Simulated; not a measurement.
# Where Si_S puts its levels in the gap of MgS (Fm-3m)

Charge states of Si_S in MgS (Fm-3m), set against the band edges. Model: a cell of 54 host atoms with 1 S taken out and 1 Si put in.

Calculated with an electronic-structure code; place-levels on PBEsol runs: charge-transition levels and formation energies with image-charge correction and potential alignment at the atomic sites.

In doubt: warnings of the run leave room for a lower electronic state (in some of the runs), so energies may not be the lowest and differences between runs may mislead.

### Step 1. Set-up

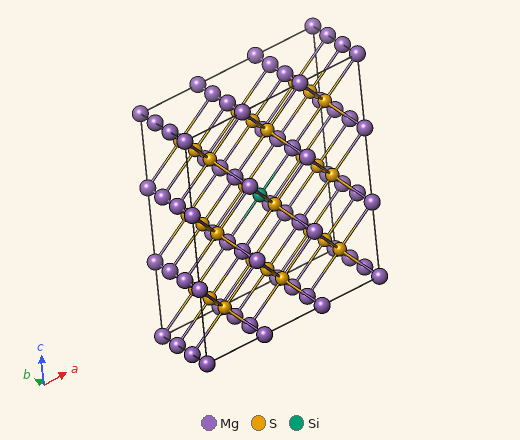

The starting structure, seen slightly off an axis (magnesium purple, sulfur orange, silicon teal). Bonds to atoms that aren't drawn are left out. Some periodic images of atoms are drawn too.

The cell holds 54 atoms: 27 Mg, 26 S and 1 Si. Cell: a = 10.992 Å, b = 10.992 Å, c = 10.992 Å, α = 60.0°, β = 60.0°, γ = 60.0°. It derives from MgS (space group Fm-3m). Nearest the centre at fractional (0.500, 0.500, 0.500): Si28 at 0.00 Å, Mg51 at 2.59 Å, Mg47 at 2.59 Å, Mg35 at 2.59 Å, Mg45 at 2.59 Å, Mg29 at 2.59 Å, Mg33 at 2.59 Å, S26 at 3.66 Å.

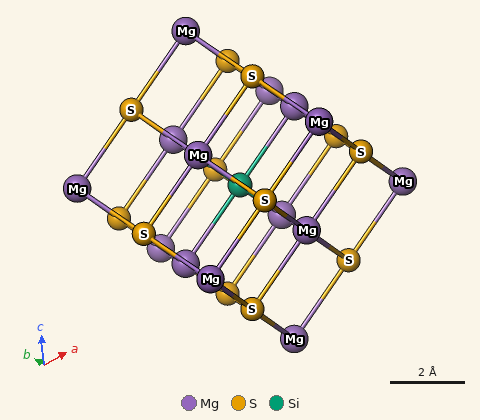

The atoms within 5 Å of the centre.

The host's dielectric constants go in as inputs: 5.53 for the electrons alone, 14.81 with the ions, from a response run on this crystal (DFPT, PBEsol) at that run's own cell.

The cell's shortest repeat is 11.0 Å.

### Step 2. What was run first

A transition level is the Fermi level at which two charge states cost the same, so each charge needs its own total energy, at its own relaxed structure.

Each atom starts 0.05 Å or so off its site in a random direction: a symmetric start keeps its symmetry, and would miss off-centre moves and Jahn–Teller distortions. Forces are taken at one point at (¼, ¼, ¼). The cell holds 2 electrons more than the neutral one, with a uniform background that keeps it neutral on the whole.

The sampling was tested on the host first: at the k-points planned (1x1x1 shifted 0.25 0.25 0.25) its energy lies 0.060 eV an atom from the dense-mesh value, so the final energies take a denser sampling.

One of the inputs; charge, spin and start change from state to state.

File qm2.relax/input.yaml:

```yaml
crystal:
  lattice:
    - [0.0, 7.77285385, 7.77285385]
    - [7.77285385, 0.0, 7.77285385]
    - [7.77285385, 7.77285385, 0.0]
  atoms:
    - { symbol: Mg, position: [0.0, 0.0, 0.0] }
    - { symbol: S, position: [0.16666667, 0.16666667, 0.16666667] }
[... 7 atom lines left out ...]
    - { symbol: S, position: [0.16666667, 0.5, 0.5] }
[... 1 atom line left out ...]
    - { symbol: S, position: [0.16666667, 0.5, 0.83333333] }
[... 3 atom lines left out ...]
    - { symbol: S, position: [0.16666667, 0.83333333, 0.5] }
[... 5 atom lines left out ...]
    - { symbol: S, position: [0.5, 0.16666667, 0.5] }
[... 1 atom line left out ...]
    - { symbol: S, position: [0.5, 0.16666667, 0.83333333] }
[... 1 atom line left out ...]
    - { symbol: S, position: [0.5, 0.5, 0.16666667] }
[... 1 atom line left out ...]
    - { symbol: Si, position: [0.5, 0.5, 0.5] }
    - { symbol: Mg, position: [0.33333333, 0.33333333, 0.66666667] }
    - { symbol: S, position: [0.5, 0.5, 0.83333333] }
[... 1 atom line left out ...]
    - { symbol: S, position: [0.5, 0.83333333, 0.16666667] }
    - { symbol: Mg, position: [0.33333333, 0.66666667, 0.33333333] }
    - { symbol: S, position: [0.5, 0.83333333, 0.5] }
    - { symbol: Mg, position: [0.33333333, 0.66666667, 0.66666667] }
[... 4 atom lines left out ...]
    - { symbol: S, position: [0.83333333, 0.16666667, 0.5] }
[... 3 atom lines left out ...]
    - { symbol: S, position: [0.83333333, 0.5, 0.16666667] }
    - { symbol: Mg, position: [0.66666667, 0.33333333, 0.33333333] }
    - { symbol: S, position: [0.83333333, 0.5, 0.5] }
    - { symbol: Mg, position: [0.66666667, 0.33333333, 0.66666667] }
[... 3 atom lines left out ...]
    - { symbol: Mg, position: [0.66666667, 0.66666667, 0.33333333] }
[... 1 atom line left out ...]
    - { symbol: Mg, position: [0.66666667, 0.66666667, 0.66666667] }
    - { symbol: S, position: [0.83333333, 0.83333333, 0.83333333] }
  host:
    repeats: [3, 3, 3]
    atoms:
      - { symbol: Mg, position: [0.0, 0.0, 0.0] }
      - { symbol: S, position: [0.5, 0.5, 0.5] }
total_charge: -2
basis:
  ecutwfc: 420
  xc_grid: 2
hamiltonian:
  xc: pbesol
kpoints:
  mp_grid: { grid: [1, 1, 1], shift: [0.25, 0.25, 0.25] }
scf:
  occupations: { method: fixed }
  max_iter: 80
output:
  forces: true
  charged_corrections:
    epsilon: 5.53
    static_epsilon: 14.81
    defect_position: [0.5, 0.5, 0.5]
relax:
  f_tol: 0.02
  max_steps: 80
  random_displacement: { amplitude: 0.05, seed: 6957 }
checkpoint:
  write: "../qm2.relax.run"
  compress: false
  write_wavefunctions: true
  write_every: 100000
```

The run is started by

```console
> dft run input.yaml --threads 4 --pin off --max-ram 7536MiB --backend cpu --events-out ev --progress --plain --runs-dir out
```

The relaxed structure is kept and the sampling changed to a 2×2×2 shifted mesh.

The run of this state that the levels use, under PBEsol:

File qm2.point/input.yaml:

```yaml
crystal:
  checkpoint: "../qm2.relax.run"
  host: checkpoint
total_charge: -2
basis:
  ecutwfc: 420
  xc_grid: 2
hamiltonian:
  xc: pbesol
kpoints:
  mp_grid: { grid: [2, 2, 2], shift: [0.5, 0.5, 0.5] }
scf:
  occupations: { method: fermi_dirac, width: 0.01 }
  max_iter: 80
output:
  forces: true
  eigenvalues: true
  charged_corrections:
    epsilon: 5.53
    static_epsilon: 14.81
    defect_position: [0.5, 0.5, 0.5]
  eigenstates: { localisation: true }
  populations: true
  band_densities: [{ bands: [v1, v1] }, { bands: [c1, c1] }]
  write_density: true
  write_potential: true
  volumetric_format: npy
checkpoint:
  read: "../qm2.relax.run"
  write: "../qm2.point.run"
  compress: false
  write_wavefunctions: false
  write_every: 100000
```

Relaxations under PBEsol at one point at (¼, ¼, ¼); times on 4 threads of Arm Neoverse V2, shared host:

| charge | moment (μB) | occupations | outcome | steps | largest displacement against the far atoms (Å) | time |
| --- | --- | --- | --- | --- | --- | --- |
| −2 | 0 | fixed | converged | 5 | 0.09 | 43 s |
| −1 | 1 | fixed | converged | 5 | 0.09 | 1.9 min |
| 0 | 0 | fixed | converged | 24 | 0.75 | 5.9 min |
| 0 | 2 | fixed | converged | 6 | 0.12 | 2 min |

Single points under PBEsol at a 2×2×2 shifted mesh; times on 4 threads of Arm Neoverse V2, shared host:

| charge | moment (μB) | occupations | outcome | time |
| --- | --- | --- | --- | --- |
| −2 | 0 | fermi-dirac | converged | 80 s |
| −1 | 1 | fermi-dirac | converged | 2.8 min |
| 0 | 0 | fermi-dirac | converged | 85 s |
| 0 | 2 | fermi-dirac | converged | 3.6 min |

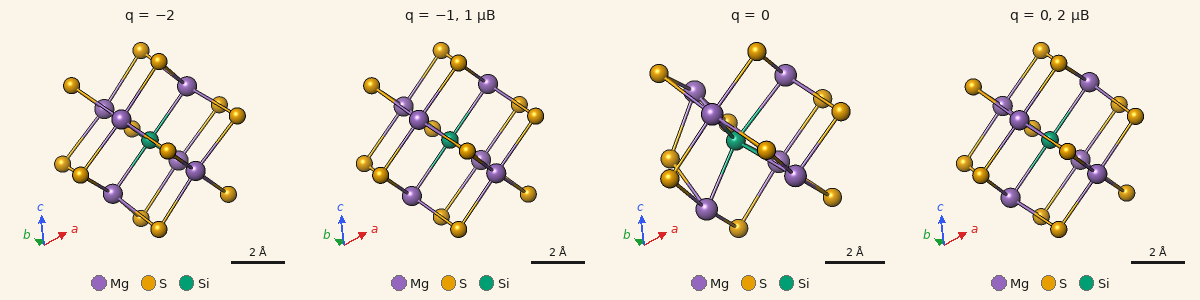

The structures near the centre after relaxation with PBEsol, by charge.

Distances (Å) from Si28 to the nearest atoms after relaxation with PBEsol:

| charge | moment (μB) | 1. | 2. | 3. | 4. | 5. | 6. |
| --- | --- | --- | --- | --- | --- | --- | --- |
| −2 | 0 | Mg 2.50 | Mg 2.50 | Mg 2.50 | Mg 2.50 | Mg 2.50 | Mg 2.50 |
| −1 | 1 | Mg 2.57 | Mg 2.57 | Mg 2.57 | Mg 2.57 | Mg 2.60 | Mg 2.60 |
| 0 | 0 | S 2.50 | Mg 2.56 | Mg 2.56 | Mg 2.61 | Mg 2.61 | Mg 2.80 |
| 0 | 2 | Mg 2.67 | Mg 2.67 | Mg 2.67 | Mg 2.67 | Mg 2.67 | Mg 2.67 |

### Step 3. place-levels, PBEsol

A charged cell interacts with its images and the background, and its potential has another zero than the host's. place-levels removes the first by a point-charge model, screened by the static dielectric constant since the ions have relaxed around the charge, and the second by comparing potentials at atoms far from the defect.

The host is a run of the defect-free crystal in the same cutoffs, grids and k-points, so that basis and sampling errors cancel in part in the differences. The host is run in a cell of 2 atoms on a matching mesh. Its band edges are searched through the zone by a band path, so the gap is smaller than, or equal to, that on the mesh. Chemical potentials are energies per atom of S (S12 rings, Pnnm, not the stable S8 form) and Si (diamond), run with the same functional and cutoff.

File levels.point.yaml:

```yaml
host:
  run: host.point.run
states: [qm2.point.run, qm1_M1.point.run, q0.point.run, q0_M2.point.run]
geometry_from:
  qm2.point.run: qm2.relax.run
  qm1_M1.point.run: qm1_M1.relax.run
  q0.point.run: q0.relax.run
  q0_M2.point.run: q0_M2.relax.run
chemical_potentials:
  S:
    energy: -884.879081
    dataset: "<sha256 of the dataset>"
  Si:
    energy: -621.491642
    dataset: "<sha256 of the dataset>"
epsilon: 5.53
static_epsilon: 14.81
vertical:
  - { from: qm2.point.run, to: qm2.point_neutral.run }
  - { from: qm1_M1.point.run, to: qm1_M1.point_neutral.run }
```

The run is started by

```console
> dft place-levels levels.point.yaml -- --threads 4 --pin off --max-ram 7536MiB
```

Numbers of over 12 decimals in the logs are rounded to 6 here.

The program printed:

```text
[... repeated set-up lines and file paths are left out, and long positions are rounded to six places ...]
(0/-1) 1.550 eV above the valence edge, 1.177 eV under the conduction edge
(-1/-2) 2.139 eV above the valence edge, 0.588 eV under the conduction edge
formation energy of charge 0: +5.862 eV with the Fermi level at the valence edge
formation energy of charge -1: +7.412 eV with the Fermi level at the valence edge
formation energy of charge -2: +9.551 eV with the Fermi level at the valence edge
vertical -2 to 0: no energy, since no alignment is typed
  the change from vertical[0].from (qm2.point.run) to vertical[0].to (qm2.point_neutral.run): by its potential at epsilon 5.53 it stands at 0.500 0.500 0.500, with an rms radius of about 2.1 Å (1.2 1.2 1.2 Å across the planes of the cell's vectors); [...]
vertical -1 to 0: no energy, since no alignment is typed
  the change from vertical[1].from (qm1_M1.point.run) to vertical[1].to (qm1_M1.point_neutral.run): by its potential at epsilon 5.53 it stands at 0.500 0.500 0.500, with an rms radius of about 2.3 Å (1.2 1.7 1.2 Å across the planes of the cell's vectors); [...]
  edges by pbesol, gap 2.727 eV; the host is sampled to repeats of 21.98 Å
  the defect's cells are sampled to repeats of 21.98 Å, like sampling
  charge 0: +0.000 eV for its dipole among its images, +0.000 omitted
  charge -1: -75320.5063 eV with its correction of +0.157 eV, at epsilon 14.81, aligned at sites: -0.0133 eV, mean over 21 atomic sites at or beyond 5.50 Å from the defect at [0.5000, 0.5000, 0.5000], with +0.000000 for the charge's moments and without [...]
  charge -2: -75311.8892 eV with its correction of +0.608 eV, at epsilon 14.81, aligned at sites: -0.0171 eV, mean over 21 atomic sites at or beyond 5.50 Å from the defect at [0.5000, 0.5000, 0.5000], with +0.000000 for the charge's moments and without [...]
  charge 0: states[2] (q0.point.run) stands 0.288 eV higher, with a moment of 0.00 μB against 2.00
  of states[3] (q0_M2.point.run): its alignment with the host at atomic sites is doubtful: the cell is too small to show whether the defect's potential has decayed: take a larger one
  of states[1] (qm1_M1.point.run): it parts from the run at its places by a charge that spreads by about 1.7 Å along one vector (1.6 Å or more is wide), by its potential at epsilon 5.53, taken for that of held ions (one typed too small widens it), where the [...]
  of states[0] (qm2.point.run): it parts from the run that its charge is read beside by 2 carriers, of which the mean alone is read, by its potential at epsilon 5.53, taken for that of held ions (one typed too small widens it): that is narrow, but one of them [...]
  of states[2] (q0.point.run): its alignment with the host at atomic sites is doubtful: the cell is too small to show whether the defect's potential has decayed: take a larger one; of the run under geometry_from: earlier_solves_read_negative
  of vertical[0].from (qm2.point.run): it parts from the run that its charge is read beside by 2 carriers, of which the mean alone is read, by its potential at epsilon 5.53, taken for that of held ions (one typed too small widens it): that is narrow, but one [...]
  vertical[0].to (qm2.point_neutral.run): levels filled in part (TS 0.019 eV): its energy is of no whole electron's
  of vertical[1].from (qm1_M1.point.run): it parts from the run at its places by a charge that spreads by about 1.7 Å along one vector (1.6 Å or more is wide), by its potential at epsilon 5.53, taken for that of held ions (one typed too small widens it), [...]
  vertical[1].to (qm1_M1.point_neutral.run): levels filled in part (TS 0.004 eV): its energy is of no whole electron's
```

It took 0.38 s on 4 threads of Arm Neoverse V2, shared host.

Levels between the charges placed, in eV above the valence top:

|  | gap (eV) | (0/−1) | (−1/−2) |
| --- | --- | --- | --- |
| PBEsol | 2.73 | 1.55 | 2.14 |

Corrections by state:

| charge | moment (μB) | image terms and alignment (eV) | band filling (eV) | ε used | over the lowest of its charge, as the program ranks them, band filling apart (eV) |
| --- | --- | --- | --- | --- | --- |
| 0 | 2.0 | 0.000 | - | - | 0.000 |
| −1 | 1.0 | 0.157 | - | 14.81 | 0.000 |
| −2 | 0.0 | 0.608 | - | 14.81 | 0.000 |
| 0 | 0.0 | 0.000 | - | - | 0.288 |

The charged structures listed were also run neutral, and place-levels reads from each pair, by the potential or the spins, how wide the charge is by which they differ; that can be the carrier of either run.

| charge | rms radius (Å) | spread where it is widest against the cell (Å) | wide from (Å) | reading |
| --- | --- | --- | --- | --- |
| −1 | 2.3 | 1.66 | 1.55 | wide |
| −2 | 2.1 | 1.23 | 1.55 | narrow |

The neutral runs of these pairs need not share the spin of the lowest neutral state, and very wide values only mean spread over the cell.

From the program's caveats on the states, each cut to its opening words:

- charge 0 (2 μB), −1 (1 μB), −2, 0: its alignment with the host at atomic sites is doubtful: the cell is too small to show whether the defect's potential has decayed: take a larger one
- charge −1 (1 μB): it parts from the run at its places by a charge that spreads by about 1.7 Å along one vector (1.6 Å or more is wide), by its potential at epsilon 5.53, taken [...]
- charge −2: it parts from the run that its charge is read beside by 2 carriers, of which the mean alone is read, by its potential at epsilon 5.53, taken for that of held [...]

The host's formation energy from the elements is -1.493 eV per atom; it sets how far the chemical potentials can move.

Limit set by the element alone; other compounds of these elements are not counted. Chemical potentials from the elements' reference states: Mg 0.00 eV, S -2.99 eV, Si 0.00 eV. Formation energies (Mg-rich), with the Fermi level at the valence top and at the conduction bottom (gap 2.73 eV):

| charge | at valence top (eV) | at conduction bottom (eV) | correction included (eV) |
| --- | --- | --- | --- |
| 0 | 2.88 | 2.88 | 0.00 |
| −1 | 4.43 | 1.70 | 0.16 |
| −2 | 6.57 | 1.11 | 0.61 |

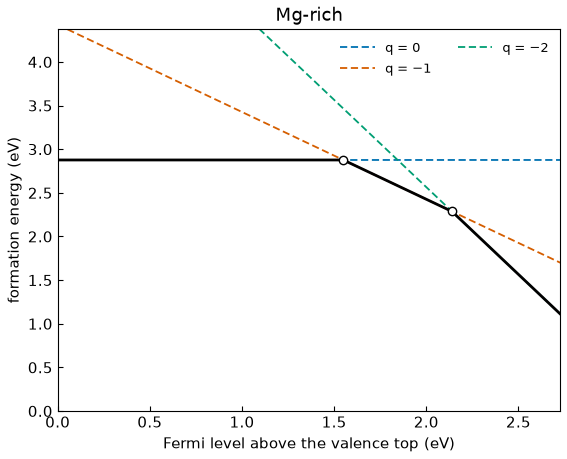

Formation energy against Fermi level; the thick line follows the lowest charge state and circles mark the transition levels.

Limit set by the element alone; other compounds of these elements are not counted. Chemical potentials from the elements' reference states: S 0.00 eV, Mg -2.99 eV, Si 0.00 eV. Formation energies (S-rich), with the Fermi level at the valence top and at the conduction bottom (gap 2.73 eV):

| charge | at valence top (eV) | at conduction bottom (eV) | correction included (eV) |
| --- | --- | --- | --- |
| 0 | 5.86 | 5.86 | 0.00 |
| −1 | 7.41 | 4.68 | 0.16 |
| −2 | 9.55 | 4.10 | 0.61 |

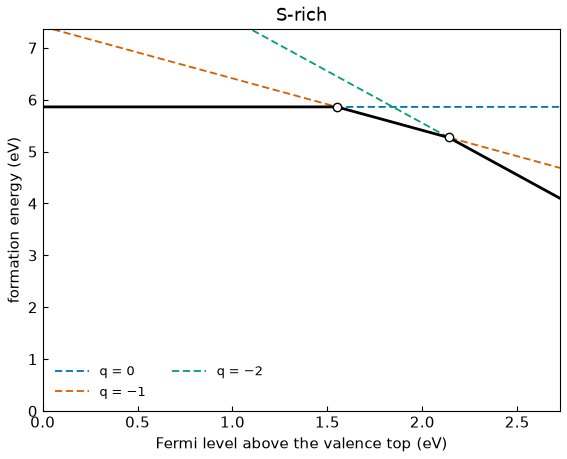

Formation energy against Fermi level; the thick line follows the lowest charge state and circles mark the transition levels.

The charge transition levels (eV, zero at the valence-band top of the host):

|  | conduction bottom | valence top |
| --- | --- | --- |
| Si_S | 2.73 | 0.00 |

|  | level | energy (eV) |
| --- | --- | --- |
| Si_S | (0/−1) | 1.55 |
| Si_S | (−1/−2) | 2.14 |

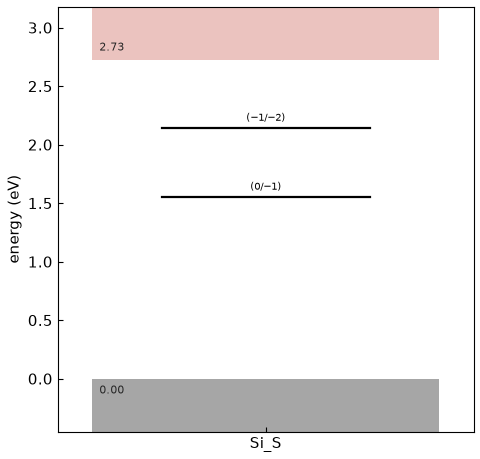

Charge transition levels. Shaded: valence and conduction bands.

### Step 4. Summary of results

| Quantity | Value |
| --- | --- |
| gap of the host | 2.73 eV (PBEsol) |
| level (0/minus 1) | 1.55 eV above the valence top |
| level (minus 1/minus 2) | 2.14 eV above the valence top |
| lowest of the charges placed, just above the valence top (0.02 eV) | 0 |
| lowest of the charges placed, just below the conduction bottom (0.02 eV) | −2 |
| lowest formation energy at mid-gap of the charges run, Mg-rich | 2.88 eV |
| lowest formation energy at mid-gap of the charges run, S-rich | 5.86 eV |

In words: Of the charges placed (−2, −1 and 0), the lowest changes at 1.55 eV (0/−1) and 2.14 eV (−1/−2) above the valence top, in a gap of 2.73 eV. Charges above 0 and below −2 were not placed, so these runs say nothing of levels that involve them. States placed: 0 at 2 μB and 0 μB; −1 at 1 μB; −2 at 0 μB. Other spin states or structures, where not listed, weren't placed. Si is taken at its element; compounds, which aren't counted here, bound the chemical potentials and would shift these formation energies. The program doubts the alignment of potentials for at least one state, a sign that the cell is small. What this leaves open: PBEsol makes the gap too small and tends to spread out bound carriers; force components of up to 0.13 eV/Å remain in a run at the final settings.

[Logs are printed without paths, hosts, clocks, repeated set-up lines and the standing remarks that a program may print on its own settings, such as how far it seeks lower states.]

[Hosts, paths, dates, database ids (printed as entryN), source tags and the programs' standing remarks are cut or masked in the printed files.]

[Where a table of states has a column of steps, it counts the stored structures, which are thinned; the runs took as many ionic steps or more.]

[A defect's name tells the site on which it was built; relaxed atoms can leave that site.]

[For some hosts the program warned that the k-mesh of the response run may be too coarse for force constants and the static dielectric constant; such warnings are not shown here.]
